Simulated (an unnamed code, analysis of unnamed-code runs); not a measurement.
# Migration in NbPO5 (P4/nmm): V_O hop (2.5 Å), charge +2, part 3 of 3

How high is the barrier when O changes place in NbPO5 (P4/nmm)? The case: V_O hop (2.5 Å), charge +2, in a cell of 112 host atoms with 1 O taken out.

unnamed code; plane-wave PAW DFT, PBEsol; nudged elastic band between two relaxed defect structures at fixed charge in a uniform background.

So far. Step 2 (Relaxation of the start point, charge +2): Among the atoms that came to bonding distance: O99–P91 1.58 Å (from 3.43). Step 3 (Relaxation of the end point, charge +2): Among the atoms that came to bonding distance: O42–P91 1.58 Å (from 3.44).

## (4) Nudged elastic band, charge +2

3 movable images are laid between the ends on a pair-potential path, which keeps atoms from colliding in the first guess. Each image feels the true force across the path and a spring force along it. The highest image is set to climb to the top of the path.

This step: plane-wave PAW DFT, PBEsol; nudged elastic band between two relaxed defect structures at fixed charge in a uniform background.

Contents of qp2_c112k1s.neb/input.yaml:

```yaml
crystal:
  lattice:
    - [0.0, 12.89658248, 8.14630219]
    - [12.89658248, 0.0, 8.14630219]
    - [6.44829124, 6.44829124, 0.0]
  atoms:
    - { symbol: Nb, position: [0.17853414, 0.4250757, 0.64829093] }
    - { symbol: Nb, position: [0.42923236, 0.1784062, 0.14474789] }
    - { symbol: Nb, position: [0.0685439, 0.31905412, 0.36110803] }
    - { symbol: Nb, position: [0.31928745, 0.07115943, 0.85731298] }
    - { symbol: P, position: [0.12323416, 0.12369166, 0.75211593] }
    - { symbol: P, position: [0.37503633, 0.37350873, 0.25433866] }
    - { symbol: P, position: [0.12588306, 0.12536815, 0.25037809] }
    - { symbol: P, position: [0.3770425, 0.37438551, 0.75169741] }
    - { symbol: O, position: [0.12732901, 0.22674158, 0.54798719] }
    - { symbol: O, position: [0.37858218, 0.47638248, 0.05107135] }
    - { symbol: O, position: [0.22546104, 0.13055617, 0.74126448] }
    - { symbol: O, position: [0.47849396, 0.38055268, 0.24093939] }
    - { symbol: O, position: [0.17666978, 0.42694625, 0.14627229] }
    - { symbol: O, position: [0.42722623, 0.17992993, 0.64361309] }
    - { symbol: O, position: [0.06896436, 0.31352571, 0.87153465] }
    - { symbol: O, position: [0.32173004, 0.07028474, 0.35942825] }
    - { symbol: O, position: [0.12931931, 0.23006672, 0.23540127] }
    - { symbol: O, position: [0.3839908, 0.47666439, 0.74119697] }
    - { symbol: O, position: [0.22600752, 0.13026811, 0.04454904] }
    - { symbol: O, position: [0.4811291, 0.38122459, 0.54507509] }
    - { symbol: O, position: [0.02061638, 0.11950412, 0.96018193] }
    - { symbol: O, position: [0.27166765, 0.36614848, 0.4631277] }
    - { symbol: O, position: [0.02040029, 0.1185793, 0.26669551] }
    - { symbol: O, position: [0.27486581, 0.37099782, 0.75755798] }
    - { symbol: O, position: [0.12004915, 0.02428589, 0.45647542] }
    - { symbol: O, position: [0.37013889, 0.27012497, 0.95821199] }
    - { symbol: O, position: [0.11724562, 0.02024343, 0.76578804] }
    - { symbol: O, position: [0.37109812, 0.27089291, 0.26286323] }
    - { symbol: Nb, position: [0.17766997, 0.92792512, 0.64341668] }
    - { symbol: Nb, position: [0.41738511, 0.67565587, 0.1463308] }
    - { symbol: Nb, position: [0.07311816, 0.81671201, 0.36149713] }
    - { symbol: Nb, position: [0.32097962, 0.56892836, 0.86196048] }
    - { symbol: P, position: [0.12479031, 0.6199102, 0.75658547] }
    - { symbol: P, position: [0.37010624, 0.87447297, 0.24967306] }
    - { symbol: P, position: [0.12378967, 0.61965737, 0.25821082] }
    - { symbol: P, position: [0.37526292, 0.88006787, 0.73862243] }
    - { symbol: O, position: [0.13074121, 0.72053484, 0.54877013] }
    - { symbol: O, position: [0.37958905, 0.97836182, 0.04030232] }
    - { symbol: O, position: [0.22826073, 0.62643142, 0.74289341] }
    - { symbol: O, position: [0.47187246, 0.87959777, 0.24224887] }
    - { symbol: O, position: [0.18151946, 0.92468384, 0.14159929] }
    - { symbol: O, position: [0.42825115, 0.6785413, 0.64523529] }
    - { symbol: O, position: [0.06935173, 0.8192875, 0.86173241] }
    - { symbol: O, position: [0.31151694, 0.56723227, 0.36272158] }
    - { symbol: O, position: [0.12956315, 0.72290126, 0.24581991] }
    - { symbol: O, position: [0.37983335, 0.98256212, 0.72862979] }
    - { symbol: O, position: [0.22688617, 0.62599776, 0.05208922] }
    - { symbol: O, position: [0.47814133, 0.88508855, 0.53380394] }
    - { symbol: O, position: [0.02205501, 0.61718523, 0.9603815] }
    - { symbol: O, position: [0.26665409, 0.8690178, 0.45489668] }
    - { symbol: O, position: [0.02089653, 0.6151769, 0.26686737] }
    - { symbol: O, position: [0.27138826, 0.86875678, 0.75845492] }
    - { symbol: O, position: [0.1163734, 0.51597871, 0.46678335] }
    - { symbol: O, position: [0.37278875, 0.77815689, 0.94296368] }
    - { symbol: O, position: [0.11801512, 0.51535191, 0.77215256] }
    - { symbol: O, position: [0.36647233, 0.77274414, 0.25408816] }
    - { symbol: Nb, position: [0.69123293, 0.42514928, 0.65067892] }
    - { symbol: Nb, position: [0.93650695, 0.18339077, 0.13492667] }
    - { symbol: Nb, position: [0.56992082, 0.31950236, 0.36393283] }
    - { symbol: Nb, position: [0.82089713, 0.06836548, 0.86599227] }
    - { symbol: P, position: [0.62705213, 0.12612241, 0.75292922] }
    - { symbol: P, position: [0.87268702, 0.3793924, 0.24639287] }
    - { symbol: P, position: [0.62410472, 0.1217508, 0.25927551] }
    - { symbol: P, position: [0.87822046, 0.37316123, 0.75490448] }
    - { symbol: O, position: [0.63062738, 0.22733802, 0.54869472] }
    - { symbol: O, position: [0.87706892, 0.48275787, 0.04216049] }
    - { symbol: O, position: [0.73142747, 0.13176544, 0.73768341] }
    - { symbol: O, position: [0.97260155, 0.38169689, 0.24576253] }
    - { symbol: O, position: [0.67871705, 0.42784504, 0.14405805] }
    - { symbol: O, position: [0.92726677, 0.17864456, 0.64961682] }
    - { symbol: O, position: [0.57488614, 0.32825244, 0.84285555] }
    - { symbol: O, position: [0.81991056, 0.06739764, 0.36694429] }
    - { symbol: O, position: [0.63071601, 0.223403, 0.25044422] }
    - { symbol: O, position: [0.87901559, 0.47734808, 0.7408642] }
    - { symbol: O, position: [0.72801369, 0.12547724, 0.05651887] }
    - { symbol: O, position: [0.97587618, 0.37993527, 0.54694303] }
    - { symbol: O, position: [0.52441043, 0.11788307, 0.9609621] }
    - { symbol: O, position: [0.76686348, 0.37647602, 0.44961299] }
    - { symbol: O, position: [0.5226749, 0.11866846, 0.26513683] }
    - { symbol: O, position: [0.7695697, 0.35921821, 0.78468149] }
    - { symbol: O, position: [0.62035127, 0.01748037, 0.46742492] }
    - { symbol: O, position: [0.872836, 0.27062768, 0.95983729] }
    - { symbol: O, position: [0.62457125, 0.02233788, 0.76018276] }
    - { symbol: O, position: [0.86933313, 0.27560165, 0.25605327] }
    - { symbol: Nb, position: [0.7023689, 0.94674034, 0.60823138] }
    - { symbol: Nb, position: [0.92992846, 0.67628354, 0.14589573] }
    - { symbol: Nb, position: [0.56767223, 0.82321513, 0.35251769] }
    - { symbol: Nb, position: [0.81603782, 0.57202955, 0.85808399] }
    - { symbol: P, position: [0.62199379, 0.62802432, 0.73952338] }
    - { symbol: P, position: [0.87712157, 0.8718017, 0.2542785] }
    - { symbol: P, position: [0.62022281, 0.70360977, 0.09296449] }
    - { symbol: P, position: [0.88724118, 0.87642157, 0.74650601] }
    - { symbol: O, position: [0.6321425, 0.73123035, 0.52885441] }
    - { symbol: O, position: [0.87981383, 0.97487906, 0.05259455] }
    - { symbol: O, position: [0.72436502, 0.62583686, 0.7360005] }
    - { symbol: O, position: [0.97869977, 0.87937381, 0.24484272] }
    - { symbol: O, position: [0.67701857, 0.93071937, 0.13618938] }
    - { symbol: O, position: [0.92558399, 0.67857931, 0.64132982] }
    - { symbol: O, position: [0.6040218, 0.80014878, 0.90184932] }
    - { symbol: O, position: [0.81646657, 0.56876162, 0.36265835] }
    - { symbol: O, position: [0.62518562, 0.7383522, 0.21387939] }
    - { symbol: O, position: [0.89076613, 0.97784695, 0.74059898] }
    - { symbol: O, position: [0.72156104, 0.6449827, 0.01747193] }
    - { symbol: O, position: [0.98997367, 0.87825783, 0.54593636] }
    - { symbol: O, position: [0.51900479, 0.6258709, 0.94190411] }
    - { symbol: O, position: [0.77375458, 0.86819638, 0.46110482] }
    - { symbol: O, position: [0.5155232, 0.62242826, 0.25084078] }
    - { symbol: O, position: [0.78762578, 0.87884066, 0.74103134] }
    - { symbol: O, position: [0.87131334, 0.77065334, 0.96031832] }
    - { symbol: O, position: [0.61470473, 0.52669497, 0.74424745] }
    - { symbol: O, position: [0.87134666, 0.76840649, 0.2672909] }
total_charge: 2
basis:
  ecutwfc: 420
  xc_grid: 2
hamiltonian:
  xc: pbesol
kpoints:
  mp_grid: { grid: [1, 1, 1], shift: [0.25, 0.25, 0.25] }
scf:
  occupations: { method: fixed }
  max_iter: 100
output:
  forces: true
neb:
  images: 3
  f_tol: 0.04
  climbing: true
  initial_path: idpp
  max_iterations: 45
  order_check: false
  final_atoms:
    - { symbol: Nb, position: [0.1799832, 0.4274423, 0.63991791] }
    - { symbol: Nb, position: [0.43164601, 0.17522953, 0.14441444] }
[... 17 atom lines left out ...]
    - { symbol: O, position: [0.47764662, 0.37714855, 0.54542632] }
[... 36 atom lines left out ...]
    - { symbol: Nb, position: [0.67637125, 0.43237192, 0.64773641] }
[... 8 atom lines left out ...]
    - { symbol: O, position: [0.87194938, 0.48141896, 0.05628474] }
[... 2 atom lines left out ...]
    - { symbol: O, position: [0.67966202, 0.4319406, 0.14317389] }
[... 8 atom lines left out ...]
    - { symbol: O, position: [0.76565585, 0.37127885, 0.46374516] }
[... 9 atom lines left out ...]
    - { symbol: Nb, position: [0.82315149, 0.55703262, 0.85542085] }
[... 2 atom lines left out ...]
    - { symbol: P, position: [0.5447258, 0.62812598, 0.41300465] }
[... 8 atom lines left out ...]
    - { symbol: O, position: [0.82048321, 0.56966072, 0.36186208] }
    - { symbol: O, position: [0.62598919, 0.73276866, 0.25517337] }
[... 1 atom line left out ...]
    - { symbol: O, position: [0.60333716, 0.52674577, 0.48845405] }
[... 3 atom lines left out ...]
    - { symbol: O, position: [0.50989816, 0.62323973, 0.29213337] }
[... 1 atom line left out ...]
    - { symbol: O, position: [0.86715016, 0.76714178, 0.96070207] }
[... 1 atom line left out ...]
    - { symbol: O, position: [0.86782401, 0.76995193, 0.26469163] }
```

Launch:

```console
$ dft run input.yaml --threads 32 --pin off --max-ram 84787MiB --backend cuda --events-out ev --progress --plain --runs-dir out --max-vram 78GiB
```

Numbers of over 12 decimals in the logs are rounded to 6 here.

The log of the run:

```text
[...]
Warning: neb: disabling space-group detection — the band's intermediate images generally break the endpoint symmetry, so the full k-mesh is solved, and no spatial operation symmetrises the density, except that a semilocal band can use its path's symmetry [...]
[...]
parallel-image band execution: 3 concurrent image workers
NEB image 0
[...]
Crystal: 111 atoms, lattice volume = 1354.908 Å³
Basis set: ecut = 420 eV, 26531 PW (Γ), exchange–correlation on 216×216×128 points (8 copies of the dense FFT grid, shifted against one another)
Bands: 491, of which v1, the nominal top of the filled ones, is band 380 counted from 1 (379 counted from 0)
Symmetry: 1 space group operations
k-points: 1
[...]
SCF iter   1: F=—  HF=-128168.148538 eV  |F-HF|=—  |Δ(HF+E_count)|=         —  Δρ=1.13e-2  dr2=1.68e0  ethr=1.77e-3  ⟨swp⟩=5.0  Hψ=1637  notcnv=0  defer=106
[...]
SCF iter   2: F=—  HF=-128167.844403 eV  |F-HF|=—  |Δ(HF+E_count)|=   3.04e-1  Δρ=4.55e-3  dr2=2.62e-1  ethr=2.22e-4  ⟨swp⟩=3.0  Hψ=763  notcnv=0  defer=109
[...]
SCF iter  12: F=-128167.809215 eV  HF=-128167.809215 eV  |F-HF|=1.51e-8  |Δ(HF+E_count)|=   2.40e-7  Δρ=1.89e-6  dr2=5.56e-8  ethr=1.32e-11  ⟨swp⟩=5.0  Hψ=1444  notcnv=0
SCF 1 converged in 12 iterations: F = -128167.809215 eV  dr2 = 5.56e-8
[...]
NSCF: frozen V_eff on 1 k-points
NEB image 4
[...]
SCF 2 converged in 12 iterations: F = -128167.809330 eV  dr2 = 6.41e-8
[...]
NEB end point (image 0): max|allowed force component| = 1.717e-2 eV/Å (the criterion of neb.relax_end_points is 1.000e-2)
NEB end point (image 4): max|allowed force component| = 6.313e-3 eV/Å (the criterion of neb.relax_end_points is 1.000e-2)
NEB image 1
[...]
SCF 3 converged in 12 iterations: F = -128164.798624 eV  dr2 = 4.61e-8
[...]
SCF 6 converged in 12 iterations: F = -128165.930188 eV  dr2 = 3.73e-8
[...]
SCF 9 converged in 12 iterations: F = -128166.331462 eV  dr2 = 3.61e-8
[...]
SCF 12 converged in 10 iterations: F = -128166.295405 eV  dr2 = 4.80e-8
[...]
SCF 15 converged in 10 iterations: F = -128166.083084 eV  dr2 = 7.94e-8
[...]
SCF 18 converged in 10 iterations: F = -128166.115348 eV  dr2 = 3.33e-8
[...]
SCF 21 converged in 10 iterations: F = -128166.122074 eV  dr2 = 5.69e-8
[...]
SCF 24 converged in 10 iterations: F = -128165.943685 eV  dr2 = 4.79e-8
[...]
SCF 27 converged in 9 iterations: F = -128166.026509 eV  dr2 = 3.15e-8
[...]
SCF 30 converged in 9 iterations: F = -128166.009331 eV  dr2 = 3.60e-8
[...]
SCF 33 converged in 8 iterations: F = -128166.040226 eV  dr2 = 1.90e-8
[...]
SCF 36 converged in 8 iterations: F = -128166.020712 eV  dr2 = 2.68e-8
[...]
SCF 39 converged in 8 iterations: F = -128166.007491 eV  dr2 = 2.34e-8
[...]
SCF 42 converged in 8 iterations: F = -128166.000992 eV  dr2 = 1.23e-8
[...]
SCF 45 converged in 8 iterations: F = -128165.992658 eV  dr2 = 1.83e-8
[...]
SCF 48 converged in 8 iterations: F = -128165.987216 eV  dr2 = 1.47e-8
[...]
SCF 51 converged in 8 iterations: F = -128165.980075 eV  dr2 = 2.70e-8
[...]
SCF 54 converged in 7 iterations: F = -128165.983920 eV  dr2 = 5.73e-8
[...]
SCF 57 converged in 8 iterations: F = -128165.275238 eV  dr2 = 7.57e-9
[...]
SCF 60 converged in 7 iterations: F = -128165.963749 eV  dr2 = 9.71e-8
[...]
SCF 63 converged in 6 iterations: F = -128165.971303 eV  dr2 = 9.97e-8
[...]
- { symbol: O, position: [0.359635, 0.776223, 0.959126] }
    - { symbol: O, position: [0.118601, 0.522069, 0.761253] }
    - { symbol: O, position: [0.369689, 0.772067, 0.261303] }
    - { symbol: Nb, position: [0.696218, 0.430602, 0.633856] }
    - { symbol: Nb, position: [0.930614, 0.174304, 0.148666] }
    - { symbol: Nb, position: [0.569188, 0.317174, 0.364311] }
    - { symbol: Nb, position: [0.820250, 0.067906, 0.861507] }
    - { symbol: P, position: [0.624873, 0.124190, 0.751673] }
    - { symbol: P, position: [0.879143, 0.369202, 0.252957] }
    - { symbol: P, position: [0.626460, 0.124845, 0.247312] }
    - { symbol: P, position: [0.878329, 0.370045, 0.752930] }
    - { symbol: O, position: [0.631469, 0.226863, 0.543728] }
    - { symbol: O, position: [0.880233, 0.469642, 0.048733] }
    - { symbol: O, position: [0.726308, 0.129730, 0.744604] }
    - { symbol: O, position: [0.983601, 0.378491, 0.232380] }
    - { symbol: O, position: [0.680443, 0.426088, 0.141679] }
    - { symbol: O, position: [0.930152, 0.174689, 0.641947] }
    - { symbol: O, position: [0.576643, 0.338225, 0.823889] }
    - { symbol: O, position: [0.821383, 0.066681, 0.364606] }
    - { symbol: O, position: [0.629989, 0.226230, 0.242964] }
    - { symbol: O, position: [0.886111, 0.480407, 0.721113] }
    - { symbol: O, position: [0.731453, 0.130388, 0.043361] }
    - { symbol: O, position: [0.974812, 0.376412, 0.545340] }
    - { symbol: O, position: [0.520819, 0.121225, 0.953722] }
    - { symbol: O, position: [0.778690, 0.368154, 0.457144] }
    - { symbol: O, position: [0.525781, 0.122951, 0.248921] }
    - { symbol: O, position: [0.767958, 0.362242, 0.784808] }
    - { symbol: O, position: [0.618873, 0.021328, 0.455337] }
    - { symbol: O, position: [0.872012, 0.273555, 0.960426] }
    - { symbol: O, position: [0.620193, 0.020825, 0.762371] }
    - { symbol: O, position: [0.869839, 0.264750, 0.273527] }
    - { symbol: Nb, position: [0.677592, 0.929053, 0.641680] }
    - { symbol: Nb, position: [0.931170, 0.679154, 0.141623] }
    - { symbol: Nb, position: [0.561518, 0.825847, 0.376576] }
    - { symbol: Nb, position: [0.817722, 0.552086, 0.872183] }
    - { symbol: P, position: [0.620550, 0.627788, 0.752959] }
    - { symbol: P, position: [0.873730, 0.872159, 0.254740] }
    - { symbol: P, position: [0.615116, 0.633082, 0.253075] }
    - { symbol: P, position: [0.867627, 0.868281, 0.763224] }
    - { symbol: O, position: [0.628970, 0.735482, 0.548333] }
    - { symbol: O, position: [0.879469, 0.973738, 0.047482] }
    - { symbol: O, position: [0.715989, 0.625061, 0.771128] }
    - { symbol: O, position: [0.976646, 0.876510, 0.244772] }
    - { symbol: O, position: [0.673321, 0.929007, 0.150964] }
    - { symbol: O, position: [0.910055, 0.671688, 0.682188] }
    - { symbol: O, position: [0.566635, 0.822297, 0.854262] }
    - { symbol: O, position: [0.822264, 0.567900, 0.364358] }
    - { symbol: O, position: [0.622016, 0.719100, 0.274445] }
    - { symbol: O, position: [0.871416, 0.971943, 0.751365] }
    - { symbol: O, position: [0.696270, 0.551918, 0.253381] }
    - { symbol: O, position: [0.970754, 0.877130, 0.553933] }
    - { symbol: O, position: [0.512786, 0.619587, 0.957238] }
    - { symbol: O, position: [0.771274, 0.868450, 0.459346] }
    - { symbol: O, position: [0.529364, 0.626181, 0.231208] }
    - { symbol: O, position: [0.762781, 0.856008, 0.784561] }
    - { symbol: O, position: [0.864817, 0.765473, 0.967204] }
    - { symbol: O, position: [0.623208, 0.532257, 0.735072] }
    - { symbol: O, position: [0.867327, 0.767964, 0.269330] }
```

The job ended after 34 s (1 × NVIDIA GB200 with 32 threads of Arm Neoverse V2, shared host; peak memory 2.6 GiB).

The path, image by image:

| image | path (Å) | energy (eV) | O103: x, y, z (Å) |
| --- | --- | --- | --- |
| 0 | 0.000 | 0.0000 | 8.431, 9.418, 11.132 |
| 1 | 1.306 | 1.8356 | 8.502, 9.961, 10.724 |
| 2 | 2.612 | 2.5332 | 8.752, 10.613, 10.168 |
| 3 | 3.912 | 1.8379 | 9.404, 10.862, 9.608 |
| 4 | 5.212 | -0.0001 | 9.943, 10.931, 9.206 |

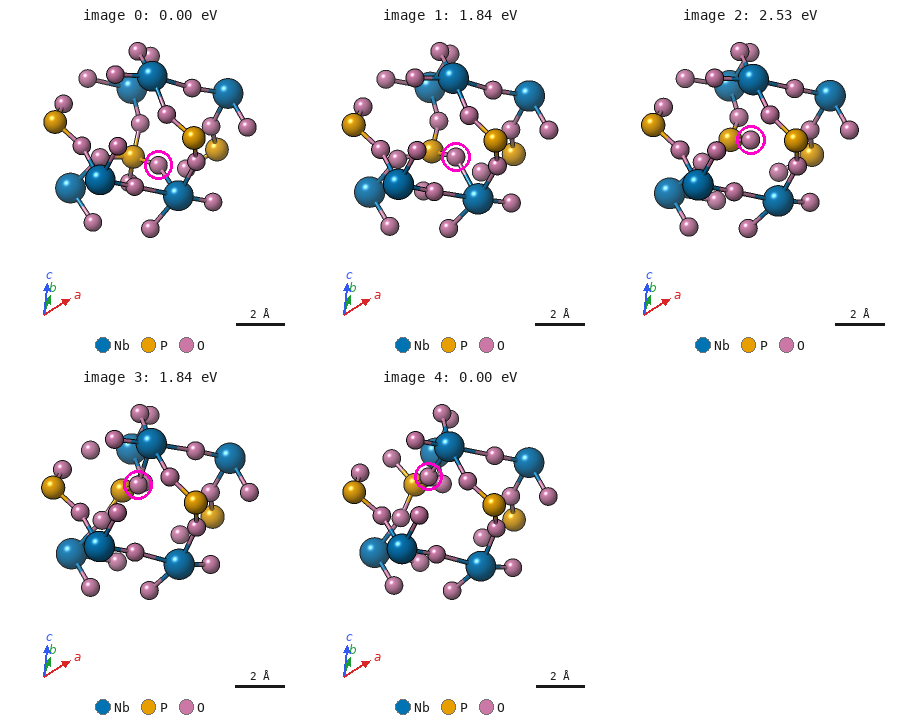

Images along the path; O103 is ringed. Bonds to atoms that aren't drawn are left out.

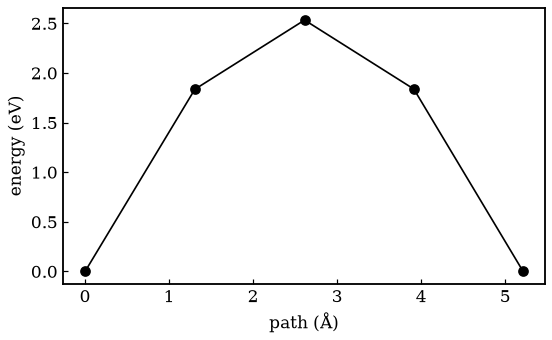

Energy along the path.

This step gave:

- free energy: -128165.2760 eV
- barrier forward: 2.533 eV
- barrier backward: 2.533 eV
- end less start: -1.15e-4 eV
- hop length: 2.878 Å

Track of the atom that was set to move:

| image | x (Å) | y (Å) | z (Å) | nearest neighbour | distance (Å) |
| --- | --- | --- | --- | --- | --- |
| 0 | 8.431 | 9.418 | 11.13 | P | 1.529 |
| 1 | 8.502 | 9.961 | 10.72 | P | 1.506 |
| 2 | 8.752 | 10.61 | 10.17 | P | 1.48 |
| 3 | 9.404 | 10.86 | 9.608 | P | 1.505 |
| 4 | 9.943 | 10.93 | 9.206 | P | 1.529 |

The band met its tolerance of 0.04 eV/Å after 21 iterations, with image 2 on top (the start counts as 0). O103, which moves farthest between the ends, has 1 P at 1.53 Å nearest at the start and 1 P at 1.48 Å at the top.

## (5) Outcome

```
barrier forward                         : 2.53 eV
barrier backward                        : 2.53 eV
end less start                          : 0.00 eV
hop length                              : 2.88 Å
band iterations, as the log counts them : 21
```

The top of the band lies 2.53 eV above the start and 2.53 eV above the end, which are alike in energy and neighbours. With an assumed prefactor of 1e13 per second it gives one hop a second along this one path at about 980 K; whether such hops link up through the crystal wasn't checked. The order of the top as a saddle was not checked for all atoms, so a bent path could be lower. No image-charge correction is applied; it largely cancels along a path if the charge stays localised alike. Limits: one k-point off the zone centre stands for the whole zone.

[Logs are printed without paths, hosts, clocks, repeated set-up lines and the standing remarks that a program may print on its own settings, such as how far it seeks lower states.]

[Hosts, paths, dates, database ids (printed as entryN), source tags and the programs' standing remarks are cut or masked in the printed files.]
